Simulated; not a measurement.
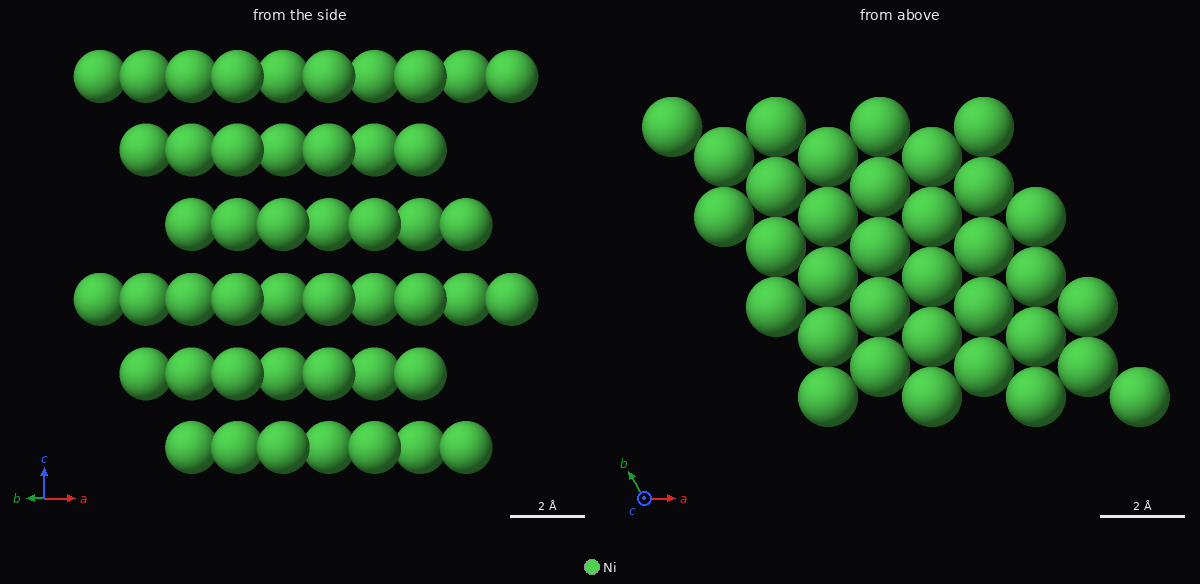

A spheres-only picture of a periodic slab, seen from the side and from above. The surface normal points up in side views; the vacuum is left out. 3×3 cells are drawn in the plane, with atoms at the edges repeated.

The cell holds 6 Ni. The slab was cut from bulk Ni (Fm-3m).

> What height do the atoms span?

About 10 Å from the lowest to the highest atom.

> Give the sequence of planes from the top.

Six planes: Ni / Ni / Ni / Ni / Ni / Ni.

> Name the surface by its Miller indices.

(1 1 1).

Setup: DFT PBE, scalar-relativistic, plane waves, PAW; a basis cut at 420 eV, k-points on a 15×15×1 grid, Gaussian smearing of 0.1 eV, collinear spins.

> How large is the work function at the top and at the bottom?

5.04 eV on both faces.

The model was built from a structure based on an entry of the Materials Project, from which, or from its relaxed cell, a slab was cut. The atoms were relaxed in a fixed cell with DFT PBE, scalar-relativistic, plane waves, PAW.

Run time: the PBE relaxation behind this (6 atoms in its input) needed 75 s of wall time on 4 threads of Arm Neoverse V1, with a peak memory of 0.75 GiB. The host was shared, so the time is rough. The program was a development build.
